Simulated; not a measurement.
# Li2Se (Fm-3m): converging a phonon calculation, part 2 of 3

How do the frequencies of Li2Se (Fm-3m) move with q mesh, k mesh and cutoff?

DFT LDA, scalar-relativistic, plane waves, PAW.

So far, highest frequency on the path or at a solved wavevector (cm⁻¹): step 3 (phonons on a q mesh) 475; step 4 (q mesh 2×2×2) 475; step 5 (k-mesh 9×9×9, q mesh 3×3×3) 473. The relaxed cell has a = 5.849 Å (conventional setting).

### Step 6. Another k mesh, k-mesh 2×2×2, q mesh 2×2×2

The k mesh is changed to 2×2×2 on a small fixed q mesh, to find the coarsest that serves.

File input.yaml:

```yaml
crystal:
  lattice:
    - [0.0, 2.9244602819, 2.9244602819]
    - [2.9244602819, 0.0, 2.9244602819]
    - [2.9244602819, 2.9244602819, 0.0]
  atoms:
    - { symbol: Li, position: [0.25, 0.25, 0.25] }
    - { symbol: Li, position: [0.75, 0.75, 0.75] }
    - { symbol: Se, position: [0.0, 0.0, 0.0] }
kpoints:
  mp_grid: { grid: [2, 2, 2] }
hamiltonian:
  xc: lda
scf:
  occupations: { method: fixed }
output:
  eigenvalues: true
phonons:
  method: dfpt
  dielectric: true
  rigid_motions: translations
  qmesh: [2, 2, 2]
  temperatures: { t_max: 1000, t_step: 50 }
  qpath:
    path:
      - [[0.0, 0.0, 0.0], [0.5, 0.0, 0.5], [0.625, 0.25, 0.625]]
      - [[0.375, 0.375, 0.75], [0.0, 0.0, 0.0], [0.5, 0.5, 0.5], [0.5, 0.25, 0.75], [0.5, 0.0, 0.5]]
    npoints: 10
```

Run with:

```bash
> dft run input.yaml --threads 4 --pin off --max-ram 7168MiB --backend cpu --events-out ev --progress --plain --runs-dir out
```

Numbers of over 12 decimals in the logs are rounded to 6 here.

Log:

```text
[...]
Crystal: 3 atoms, lattice volume = 50.023 Å³
Basis set: ecut = 420 eV, 941 PW (Γ), exchange–correlation on 60×60×60 points (8 copies of the dense FFT grid, shifted against one another)
Bands: 15, of which v1, the nominal top of the filled ones, is band 11 counted from 1 (10 counted from 0)
Symmetry: 48 space group operations
k-points: 5 of 8 (irreducible under 4 space group operations)
[...]
SCF iter   1: F=—  HF=-5789.765565 eV  |F-HF|=—  |Δ(HF+E_count)|=         —  Δρ=1.09e-2  dr2=7.98e-2  ethr=1.77e-3  ⟨swp⟩=3.8  Hψ=327  notcnv=0  defer=7
[...]
SCF iter   7: F=-5789.724155 eV  HF=-5789.724155 eV  |F-HF|=1.82e-11  |Δ(HF+E_count)|=  1.00e-10  Δρ=1.68e-7  dr2=1.07e-11  ethr=1.00e-12  ⟨swp⟩=5.8  Hψ=348  notcnv=0
SCF 1 converged in 7 iterations: F = -5789.724155 eV  dr2 = 1.07e-11
[...]
DFPT response loops at Γ: preconditioner auto → none (the input reference at scf.mixing.eps_inf says where Resta's filter doesn't serve); β = 0.50; Broyden in place of MSR1
── the response to a field inside a basis, on 4×4×4 k-points: an SCF that follows is theirs, and a resumed run solves both again ──
Bands: 12, of which v1, the nominal top of the filled ones, is band 11 counted from 1 (10 counted from 0)
k-points: 10 of 64 (irreducible under 12 space group operations)
[...]
Eigensolver: Dense (10 Hₖ)
SCF iter   1: F=—  HF=-5790.489055 eV  |F-HF|=—  |Δ(HF+E_count)|=         —  Δρ=8.87e-3  dr2=7.77e-2  ethr=1.00e-1
[...]
SCF iter   6: F=-5790.463751 eV  HF=-5790.463751 eV  |F-HF|=1.03e-8  |Δ(HF+E_count)|=   4.36e-7  Δρ=9.02e-6  dr2=4.66e-8  ethr=1.86e-8
SCF 1 converged in 6 iterations: F = -5790.463751 eV  dr2 = 4.66e-8
[...]
WARN: field response: ε∞ stands inside a basis, on 4×4×4 points; the force constants stand on the 2×2×2 k-mesh, whose period is 7.89 times the interband length at k = (0.0000, 0.0000, 0.0000), direct gap 3.374 eV, under 14: take them and everything formed from them as unconverged, and compare with a denser kpoints.mp_grid
[...]
SCF converged after 7 iterations
Free energy (F): -5789.724155 eV
[...]
Internal energy: -5789.724155 eV  (E = F + TS)
E sigma→0 (E₀):  -5789.724155 eV
Fermi energy:    4.081572 eV
[...]
--- Band table (eV; the first three rows and the last of 5) ---
  k-point 0: bands = [... 7 lower, -7.5494, 4.0816, 4.0816, 4.0816, 7.4557, 9.3966, 9.3966, 9.3966]
  k-point 1: bands = [... 7 lower, -7.1162, 0.7722, 3.4578, 3.4578, 9.2018, 9.7456, 9.7456, 12.0476]
  k-point 2: bands = [... 7 lower, -6.9880, 1.5364, 2.3876, 2.3876, 6.6194, 10.2157, 14.5915, 14.5915]
  k-point 4: bands = [... 7 lower, -6.9880, 1.5364, 2.3876, 2.3876, 6.6194, 10.2157, 14.5915, 14.5915]
--- Phonons (Γ-DFPT): 2 representative perturbations + reference, on 5 of 8 k-points (Σ response iterations 7) ---
  k mesh reduced under 4 symmetry operations, with k and −k counted as one. Each operation leaves every solved perturbation unchanged. A smaller set is not considered because the run solves the response to a homogeneous field
  ASR residual: 1.182e-4 → 0.000e0 eV/Å²; symmetrization residual: 5.542e-7 eV/Å²
  ASR residual per site (eV/Å²): 9.50e-6 9.50e-6 1.18e-4
  Γ frequencies (cm⁻¹): 0.00 0.00 0.00 247.18 247.18 247.18 364.13 364.13 364.13
  ε∞ (high-frequency dielectric tensor):
        4.451494     0.000000     0.000000
        0.000000     4.451494     0.000000
        0.000000     0.000000     4.451494
  ε⁰ (static dielectric tensor: ions relaxed, cell fixed):
        9.081475    -0.000000     0.000000
       -0.000000     9.081475     0.000000
        0.000000     0.000000     9.081475
  ε⁰ − ε∞ (ionic part):
        4.629981    -0.000000     0.000000
       -0.000000     4.629981     0.000000
        0.000000     0.000000     4.629981
  softest optical mode at Γ: 247.18 cm⁻¹; the repairs (sum rule, projections) moved no ω² at Γ by more than (0.78 cm⁻¹)²
  Born effective charges Z* (e; rows j = field, columns β = displacement):
    site 0:
         0.92124    0.00000   -0.00000
        -0.00000    0.92124    0.00000
        -0.00000    0.00000    0.92124
    site 1:
         0.92124   -0.00000   -0.00000
        -0.00000    0.92124   -0.00000
         0.00000   -0.00000    0.92124
    site 2:
        -1.84248    0.00000    0.00000
         0.00000   -1.84248    0.00000
        -0.00000    0.00000   -1.84248
  Z* charge neutrality: 8.959e-4 e pre-enforcement
  solved inside a basis spanned on kpoints, on 4×4×4 k-points, its susceptibility summed on 8×8×8: ε∞ is read to err by 1.1e-2, Z* by 1.7e-2 e (field_mesh: kpoints solves on kpoints); Z* is corrected for what the basis lacks
  optical modes at Γ without the LO–TO term, one row a degenerate level:
      ω (cm⁻¹)  modes    IR ((D/Å)²/amu)
        247.18      3            19.9030
        364.13      3             0.0000
  optical modes at Γ + LO–TO along q̂ = [1.0000, 0.0000, 0.0000]:
      ω (cm⁻¹)  modes    IR ((D/Å)²/amu)
        247.18      2            13.2686
        353.05      1             6.6343
        364.13      3             0.0000
  optical modes at Γ + LO–TO along q̂ = [0.0000, 1.0000, 0.0000]:
      ω (cm⁻¹)  modes    IR ((D/Å)²/amu)
        247.18      2            13.2686
        353.05      1             6.6343
        364.13      3             0.0000
  optical modes at Γ + LO–TO along q̂ = [0.0000, 0.0000, 1.0000]:
      ω (cm⁻¹)  modes    IR ((D/Å)²/amu)
        247.18      2            13.2686
        353.05      1             6.6343
        364.13      3             0.0000
--- Phonons (arbitrary-q DFPT): 3 irreducible q on the 2×2×2 mesh ---
[...]
interpolated dispersion: 63 rows × 9 modes
[...]
```

Elapsed: 5.4 s, on 4 threads of Arm Neoverse V2, shared host; peak memory 0.46 GiB; 17 s of CPU time.

The run finished; it serves as a test, and its numbers are not taken as the result.

### Step 7. Another k mesh, k-mesh 4×4×4, q mesh 2×2×2

The k mesh is changed to 4×4×4 on a small fixed q mesh, to find the coarsest that serves.

input.yaml, as its differences from that of step 6:

```diff
@@ -10,3 +10,3 @@
 kpoints:
-  mp_grid: { grid: [2, 2, 2] }
+  mp_grid: { grid: [4, 4, 4] }
 hamiltonian:
```

Log:

```text
[...]
Crystal: 3 atoms, lattice volume = 50.023 Å³
Basis set: ecut = 420 eV, 941 PW (Γ), exchange–correlation on 60×60×60 points (8 copies of the dense FFT grid, shifted against one another)
Bands: 15, of which v1, the nominal top of the filled ones, is band 11 counted from 1 (10 counted from 0)
Symmetry: 48 space group operations
k-points: 18 of 64 (irreducible under 4 space group operations, time reversal used)
[...]
SCF iter   1: F=—  HF=-5790.461955 eV  |F-HF|=—  |Δ(HF+E_count)|=         —  Δρ=5.66e-3  dr2=5.60e-3  ethr=1.77e-3  ⟨swp⟩=3.9  Hψ=1182  notcnv=0  defer=18
[...]
SCF iter   8: F=-5790.450858 eV  HF=-5790.450858 eV  |F-HF|=0.00e0  |Δ(HF+E_count)|=  7.46e-11  Δρ=2.79e-8  dr2=1.98e-13  ethr=1.00e-12  ⟨swp⟩=4.9  Hψ=1031  notcnv=0
SCF 1 converged in 8 iterations: F = -5790.450858 eV  dr2 = 1.98e-13
[...]
Bands: 12, of which v1, the nominal top of the filled ones, is band 11 counted from 1 (10 counted from 0)
k-points: 10 of 64 (irreducible under 12 space group operations)
[...]
Eigensolver: Dense (10 Hₖ)
SCF iter   1: F=—  HF=-5790.463891 eV  |F-HF|=—  |Δ(HF+E_count)|=         —  Δρ=3.61e-4  dr2=1.15e-4  ethr=1.00e-1
[...]
SCF iter   5: F=-5790.463853 eV  HF=-5790.463853 eV  |F-HF|=2.13e-9  |Δ(HF+E_count)|=   2.81e-8  Δρ=4.40e-6  dr2=9.55e-9  ethr=9.46e-10
SCF 1 converged in 5 iterations: F = -5790.463853 eV  dr2 = 9.55e-9
[...]
SCF converged after 8 iterations
Free energy (F): -5790.450858 eV
[...]
Internal energy: -5790.450858 eV  (E = F + TS)
E sigma→0 (E₀):  -5790.450858 eV
Fermi energy:    3.844511 eV
[...]
--- Band table (eV; the first three rows and the last of 18) ---
  k-point 0: bands = [... 7 lower, -7.8225, 3.8445, 3.8445, 3.8445, 7.3701, 9.3493, 9.3493, 9.3493]
  k-point 1: bands = [... 7 lower, -7.6286, 1.8954, 3.5092, 3.5092, 8.5002, 9.9323, 9.9323, 10.8546]
  k-point 2: bands = [... 7 lower, -7.4082, 0.6340, 3.2426, 3.2426, 9.1316, 9.7024, 9.7024, 11.9399]
  k-point 17: bands = [... 7 lower, -7.2754, 1.7502, 1.7502, 1.8253, 8.9746, 10.2562, 12.0946, 12.0946]
[...]
ASR residual: 2.614e-5 → 0.000e0 eV/Å²; symmetrization residual: 2.199e-7 eV/Å²
  ASR residual per site (eV/Å²): 3.24e-6 3.24e-6 2.61e-5
  Γ frequencies (cm⁻¹): 0.00 0.00 0.00 300.41 300.41 300.41 364.72 364.72 364.72
  ε∞ (high-frequency dielectric tensor):
        4.452394    -0.000000     0.000000
       -0.000000     4.452394     0.000000
        0.000000     0.000000     4.452394
  ε⁰ (static dielectric tensor: ions relaxed, cell fixed):
        7.585916    -0.000000    -0.000000
       -0.000000     7.585916     0.000000
       -0.000000     0.000000     7.585916
  ε⁰ − ε∞ (ionic part):
        3.133522    -0.000000    -0.000000
       -0.000000     3.133522     0.000000
       -0.000000     0.000000     3.133522
[...]
Born effective charges Z* (e; rows j = field, columns β = displacement):
    site 0:
         0.92109   -0.00000   -0.00000
        -0.00000    0.92109   -0.00000
        -0.00000    0.00000    0.92109
    site 1:
         0.92109   -0.00000   -0.00000
        -0.00000    0.92109    0.00000
         0.00000   -0.00000    0.92109
    site 2:
        -1.84218    0.00000    0.00000
         0.00000   -1.84218    0.00000
        -0.00000   -0.00000   -1.84218
  Z* charge neutrality: 1.078e-3 e pre-enforcement
[...]
optical modes at Γ without the LO–TO term, one row a degenerate level:
      ω (cm⁻¹)  modes    IR ((D/Å)²/amu)
        300.41      3            19.8965
        364.72      3             0.0000
  optical modes at Γ + LO–TO along q̂ = [1.0000, 0.0000, 0.0000]:
      ω (cm⁻¹)  modes    IR ((D/Å)²/amu)
        300.41      2            13.2643
        364.72      3             0.0000
        392.12      1             6.6322
  optical modes at Γ + LO–TO along q̂ = [0.0000, 1.0000, 0.0000]:
      ω (cm⁻¹)  modes    IR ((D/Å)²/amu)
        300.41      2            13.2643
        364.72      3             0.0000
        392.12      1             6.6322
  optical modes at Γ + LO–TO along q̂ = [0.0000, 0.0000, 1.0000]:
      ω (cm⁻¹)  modes    IR ((D/Å)²/amu)
        300.41      2            13.2643
        364.72      3             0.0000
        392.12      1             6.6322
--- Phonons (arbitrary-q DFPT): 3 irreducible q on the 2×2×2 mesh ---
[...]
interpolated dispersion: 63 rows × 9 modes
[...]
```

It took 8 s on 4 threads; peak memory 0.42 GiB; 27 s of CPU time.

The run finished; it serves as a test, and its numbers are not taken as the result.

### Step 8. Another k mesh, k-mesh 6×6×6, q mesh 2×2×2

The k mesh is changed to 6×6×6 on a small fixed q mesh, to find the coarsest that serves.

input.yaml, as its differences from that of step 7:

```diff
@@ -10,3 +10,3 @@
 kpoints:
-  mp_grid: { grid: [4, 4, 4] }
+  mp_grid: { grid: [6, 6, 6] }
 hamiltonian:
```

Log:

```text
[...]
Crystal: 3 atoms, lattice volume = 50.023 Å³
Basis set: ecut = 420 eV, 941 PW (Γ), exchange–correlation on 60×60×60 points (8 copies of the dense FFT grid, shifted against one another)
Bands: 15, of which v1, the nominal top of the filled ones, is band 11 counted from 1 (10 counted from 0)
Symmetry: 48 space group operations
[...]
ω (cm⁻¹)  modes    IR ((D/Å)²/amu)
[...]
393.38      1             6.6280
  optical modes at Γ + LO–TO along q̂ = [0.0000, 0.0000, 1.0000]:
      ω (cm⁻¹)  modes    IR ((D/Å)²/amu)
        302.11      2            13.2560
        364.42      3             0.0000
        393.38      1             6.6280
--- Phonons (arbitrary-q DFPT): 3 irreducible q on the 2×2×2 mesh ---
[...]
interpolated dispersion: 63 rows × 9 modes
[...]
[key lines of the parts left out:]
SCF converged after 8 iterations
Free energy (F): -5790.464594 eV
Fermi energy:    3.835591 eV
```

Elapsed: 15 s, on 4 threads; peak memory 0.49 GiB; 53 s of CPU time.

Frequencies (cm⁻¹) solved at each irreducible wavevector; negative means imaginary. Frequencies by wavevector, by row:

```csv
q in reciprocal lattice units,star,mode 1,mode 2,mode 3,mode 4,mode 5,mode 6,mode 7,mode 8,mode 9
0 0 0,1,0,0,0,302.1,302.1,302.1,364.4,364.4,364.4
0 0 -0.5,4,85.2,85.2,155.4,327.2,330.2,330.2,331.1,331.1,403.8
0 -0.5 -0.5,3,117.6,117.6,153.7,260.9,265.9,265.9,369.7,369.7,474.7
```

The highest optical mode at the zone centre (no LO-TO term) is 364.4 cm⁻¹, +0.0 cm⁻¹ against the base run.

The log warns of the k mesh: “the force constants stand on the 6×6×6 k-mesh, whose period is 13.40 times the interband length at k = (0.0000, 0.0000, 0.0000), direct gap 3.532 eV, under 14: take them and everything formed from them as unconverged”.

### Step 9. Another k mesh, q mesh 2×2×2

The k mesh is changed to 8×8×8 on a small fixed q mesh, to find the coarsest that serves.

input.yaml, as its differences from that of step 8:

```diff
@@ -10,3 +10,3 @@
 kpoints:
-  mp_grid: { grid: [6, 6, 6] }
+  mp_grid: { grid: [8, 8, 8] }
 hamiltonian:
```

Log:

```text
[...]
Crystal: 3 atoms, lattice volume = 50.023 Å³
Basis set: ecut = 420 eV, 941 PW (Γ), exchange–correlation on 60×60×60 points (8 copies of the dense FFT grid, shifted against one another)
Bands: 15, of which v1, the nominal top of the filled ones, is band 11 counted from 1 (10 counted from 0)
Symmetry: 48 space group operations
[...]
ω (cm⁻¹)  modes    IR ((D/Å)²/amu)
[...]
393.46      1             6.6280
  optical modes at Γ + LO–TO along q̂ = [0.0000, 0.0000, 1.0000]:
      ω (cm⁻¹)  modes    IR ((D/Å)²/amu)
        302.21      2            13.2559
        364.38      3             0.0000
        393.46      1             6.6280
--- Phonons (arbitrary-q DFPT): 3 irreducible q on the 2×2×2 mesh ---
[...]
interpolated dispersion: 63 rows × 9 modes
[...]
[key lines of the parts left out:]
SCF converged after 8 iterations
Free energy (F): -5790.465097 eV
Fermi energy:    3.835072 eV
```

It took 26 s on 4 threads; peak memory 0.64 GiB.

The highest optical mode at the zone centre (no LO-TO term) is 364.4 cm⁻¹, +0.0 cm⁻¹ against the base run.

### Step 10. Another k mesh, k-mesh 12×12×12, q mesh 2×2×2

The k mesh is changed to 12×12×12 on a small fixed q mesh, to find the coarsest that serves.

input.yaml, as its differences from that of step 9:

```diff
@@ -10,3 +10,3 @@
 kpoints:
-  mp_grid: { grid: [8, 8, 8] }
+  mp_grid: { grid: [12, 12, 12] }
 hamiltonian:
```

Log:

```text
[...]
Crystal: 3 atoms, lattice volume = 50.023 Å³
Basis set: ecut = 420 eV, 941 PW (Γ), exchange–correlation on 60×60×60 points (8 copies of the dense FFT grid, shifted against one another)
Bands: 15, of which v1, the nominal top of the filled ones, is band 11 counted from 1 (10 counted from 0)
Symmetry: 48 space group operations
[...]
ω (cm⁻¹)  modes    IR ((D/Å)²/amu)
[...]
393.49      1             6.6291
  optical modes at Γ + LO–TO along q̂ = [0.0000, 0.0000, 1.0000]:
      ω (cm⁻¹)  modes    IR ((D/Å)²/amu)
        302.22      2            13.2582
        364.38      3             0.0000
        393.49      1             6.6291
--- Phonons (arbitrary-q DFPT): 3 irreducible q on the 2×2×2 mesh ---
[...]
interpolated dispersion: 63 rows × 9 modes
[...]
[key lines of the parts left out:]
SCF converged after 8 iterations
Free energy (F): -5790.465126 eV
Fermi energy:    3.835033 eV
```

It took 54 s on 4 threads; peak memory 1.3 GiB; 3.5 min of CPU time.

The highest optical mode at the zone centre (no LO-TO term) is 364.4 cm⁻¹, +0.0 cm⁻¹ against the base run.

### Step 11. The series together

Times are for 4 threads of Arm Neoverse V2, shared host. The series side by side:

```csv
no.,k-mesh,lowest mode on the q mesh (acoustic modes at Γ apart) (cm⁻¹),highest frequency on the path or at a solved wavevector (cm⁻¹),time,memory (GiB)
1,6×6×6,85.18,474.7,15 s,0.49
2,8×8×8,85.23,474.7,26 s,0.64
3,12×12×12,85.23,474.7,54 s,1.3
```

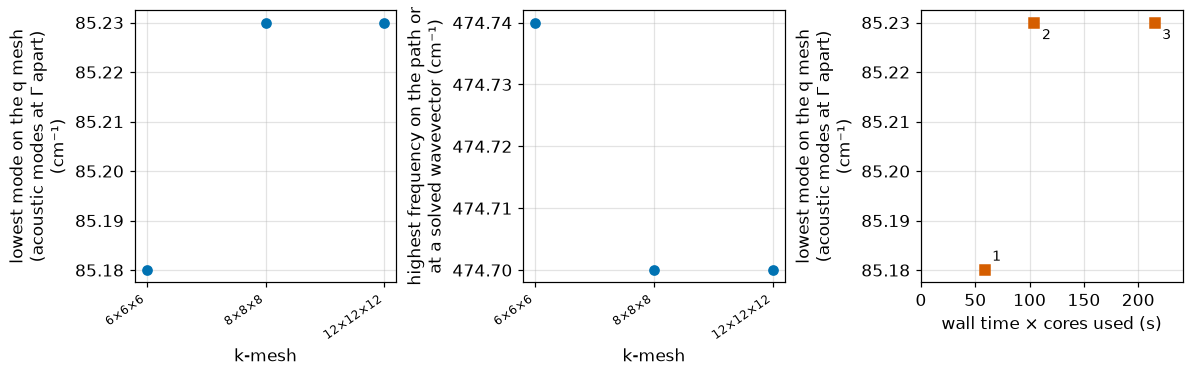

The series as plots; the last panel sets the first result against cost, with the runs numbered as in the table.

The phonon density of states has structure finer than the step of the table below, so its rows give means over 25 cm⁻¹, whole bins alone (the curve runs from 2.5 to 478 cm⁻¹). Peaks (cm⁻¹: height): 6×6×6 112.5: 0.0463, 142.5: 0.0702, 277.5: 0.0464, 362.5: 0.0553, 407.5: 0.0314; 8×8×8 112.5: 0.0463, 142.5: 0.0701, 277.5: 0.0463, 362.5: 0.0554, 407.5: 0.0313; 12×12×12 112.5: 0.0463, 142.5: 0.0701, 277.5: 0.0463, 362.5: 0.0554, 407.5: 0.0313.

The runs together. Table of phonon density of states by wavenumber; means over each step; values in 1/cm⁻¹/cell:

```csv
wavenumber (cm⁻¹),6×6×6,8×8×8,12×12×12
25,8.3e-4,8.3e-4,8.3e-4
50,0.00407,0.00407,0.00407
75,0.0161,0.0161,0.0161
100,0.0402,0.0402,0.0401
125,0.0304,0.0304,0.0304
150,0.0284,0.0284,0.0284
175,0,0,0
200,0,0,0
225,0,0,0
250,0.0127,0.0127,0.0127
275,0.0377,0.0377,0.0377
300,0.0365,0.0365,0.0365
325,0.0307,0.0307,0.0307
350,0.0390,0.0390,0.0390
375,0.0352,0.0352,0.0352
400,0.0222,0.0222,0.0222
425,0.0167,0.0166,0.0166
450,0.00793,0.00792,0.00792
```

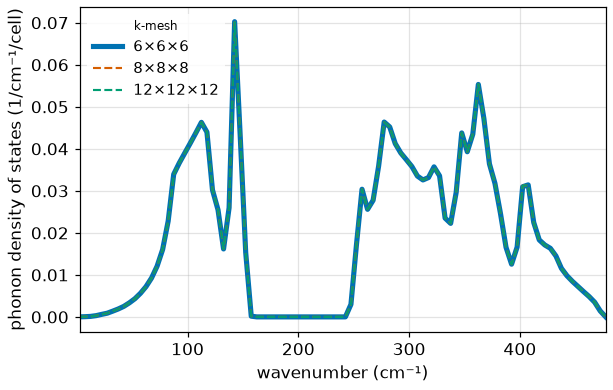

Phonon density of states, plotted against wavenumber.

The runs together, line C_V. The C_V, 6×6×6 = 8×8×8 = 12×12×12 by temperature:

```csv
temperature (K),"C_V, 6×6×6 = 8×8×8 = 12×12×12 (J/mol-atom/K)"
0,0
50,4.00
100,9.99
150,15.0
200,18.2
250,20.2
300,21.5
350,22.3
400,22.9
450,23.3
500,23.6
550,23.8
600,24.0
650,24.1
700,24.2
750,24.3
800,24.4
850,24.5
900,24.5
950,24.6
1000,24.6
```

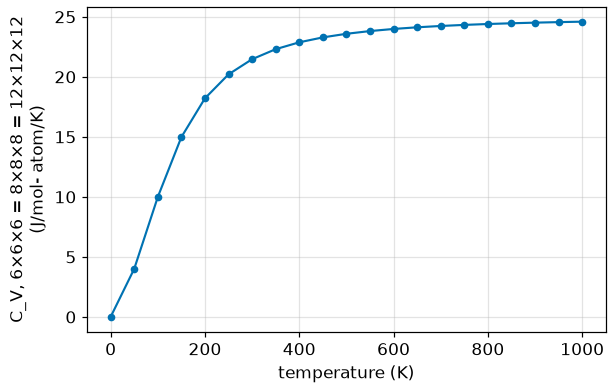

C_V, 6×6×6 = 8×8×8 = 12×12×12, plotted against temperature.

(Part 2 of 3 ends here.)

[Logs are printed without paths, hosts, clocks, repeated set-up lines and the standing remarks that a program may print on its own settings, such as how far it seeks lower states.]

[Hosts, paths, dates, database ids (printed as entryN), source tags and the programs' standing remarks are cut or masked in the printed files.]
